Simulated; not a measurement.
## CsK3 in space group Pm-3m: the states at the Fermi level

Input file:

```yaml
crystal:
  lattice:
    - [7.03429394, 0.0, 0.0]
    - [0.0, 7.03429394, 0.0]
    - [0.0, 0.0, 7.03429394]
  atoms:
    - { symbol: K, position: [0.0, 0.5, 0.5] }
    - { symbol: K, position: [0.5, 0.0, 0.5] }
    - { symbol: K, position: [0.5, 0.5, 0.0] }
    - { symbol: Cs, position: [0.0, 0.0, 0.0] }
basis:
  ecutwfc: 420
kpoints:
  mp_grid: { grid: [6, 6, 6] }
hamiltonian:
  xc: lda
scf:
  occupations: { method: gaussian, width: 0.05 }
output:
  forces: true
  eigenvalues: true
  eigenstates:
    nscf_kmesh: { grid: [18, 18, 18] }
    top_band: c6
    de_dk: true
    localisation: true
  stress: true
checkpoint:
  write: ck
  compress: false
  write_wavefunctions: false
  write_every: 100000
```

Run with:

```sh
dft run input.yaml --threads 1 --pin off --max-ram 3072MiB --backend cpu --events-out ev --progress --plain --runs-dir out
```

Method: DFT LDA, scalar-relativistic, plane waves, PAW; levels and slopes on a dense k mesh at the converged density. No spin polarisation. Mesh 18×18×18, interpolated with the band slopes. Cell and positions as given, without relaxation. The cell comes from a database of computed structures, not from a measurement.

### 1. The sheets

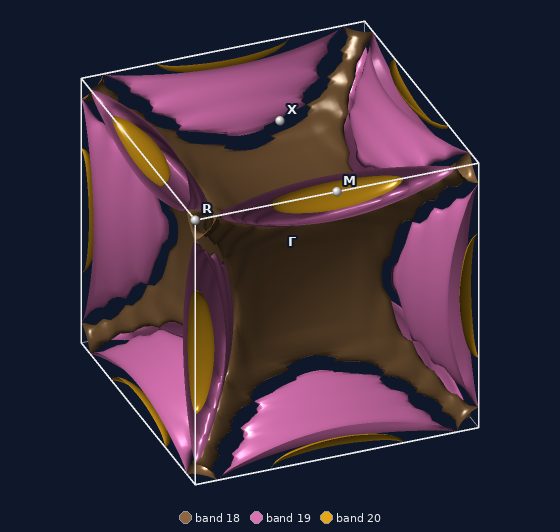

Computed Fermi surface of this crystal. Each colour is one band. The brighter face of a sheet looks towards empty states.

Question: Summarise the topology of this Fermi surface.

Answer: Three bands cross the Fermi level; this is a three-dimensional metal. One further band (17) crosses it only in tiny pockets, up to 23 meV deep, and is left out of the picture of the sheets.

Band 18: an open hole network that joins neighbouring zones in all directions (15 % of the zone).
Band 19: three electron pockets centred at M (each 4.6 % of the zone).
Band 20: three electron pockets centred at M (each 0.40 % of the zone).
A pocket cut by a face of the zone is counted once with the part on the opposite face.
The shape of the surface of band 18 and band 19 changes its kind within 0.08 eV of this level, so small parts may appear, vanish, join or separate.

### 2. Cuts and bands

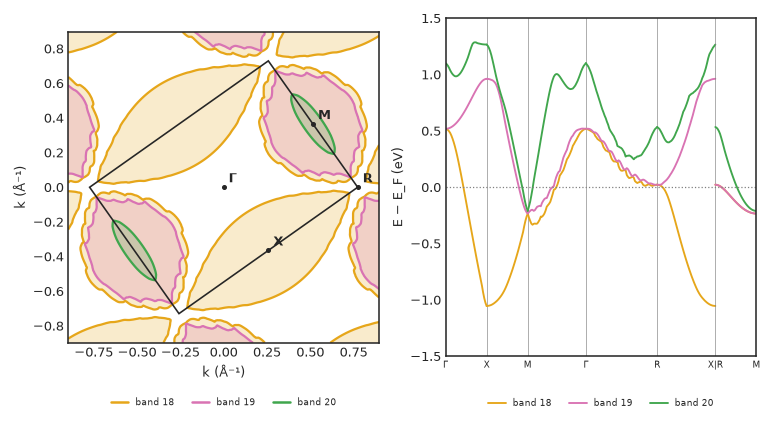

This crystal: cut through the Fermi surface in the plane through Γ, R and M, filled states shaded, and the bands that cross the Fermi level.

Question: Give each band's level at the labelled points, in eV from the Fermi level.

Answer:
```json
{"band": "band 18", "Γ": "+0.52", "R": "+0.02", "M": "−0.23", "X": "−1.05"}
{"band": "band 19", "Γ": "+0.52", "R": "+0.02", "M": "−0.23", "X": "+0.96"}
{"band": "band 20", "Γ": "+1.10", "R": "+0.54", "M": "−0.21", "X": "+1.27"}
```

Negative values are filled states.

### 3. Speeds

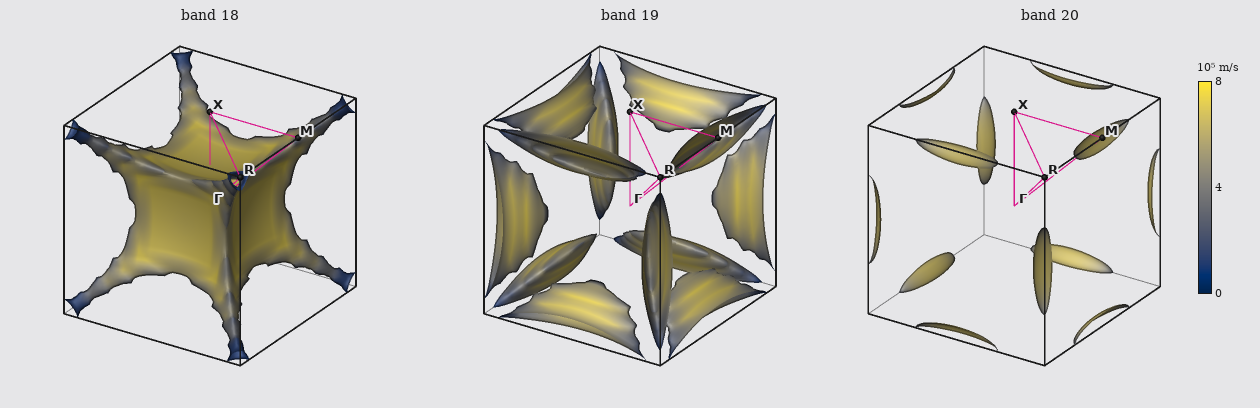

Fermi surface of this crystal, coloured by the Fermi speed.

Question: Give the range and mean of the Fermi speed for each band.

Answer: Band 18: 1.5 to 7.1 × 10⁵ m/s over most of the sheet, 4.7 × 10⁵ m/s on average over states. Band 19: 2.4 to 7.0 × 10⁵ m/s over most of the sheet, 4.7 × 10⁵ m/s on average over states. Band 20: 3.7 to 6.2 × 10⁵ m/s over most of the sheet, 5.6 × 10⁵ m/s on average over states.

### 4. Weight on the atoms

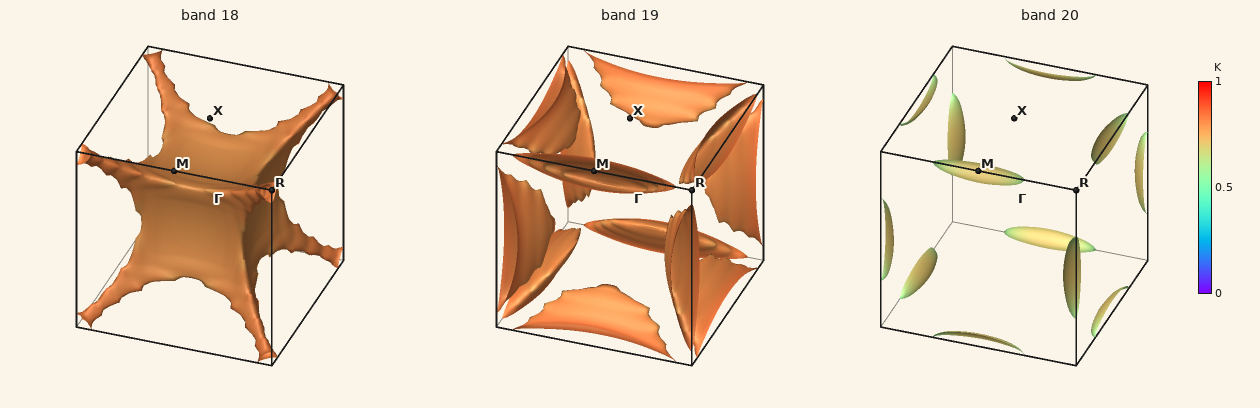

Fermi surface of this crystal, coloured by the weight of the states on K (Voronoi cells).

Question: On which elements do the states at the Fermi level lie?

Answer: Band 18: K (79 %) and Cs (21 %). Band 19: K (80 %) and Cs (20 %). Band 20: K (68 %) and Cs (32 %).

Spin-orbit coupling is left out; with Cs it can split, shift or remove sheets. A band edge lies within 0.03 eV of the Fermi level, so pockets and density of states there aren't settled. Necks and pockets thinner than about two mesh steps aren't resolved, so separate pockets may in truth be joined.

Time for the whole run: 2.9 min on 1 thread of Arm Neoverse N1, on a shared host, peak memory 1.1 GiB.
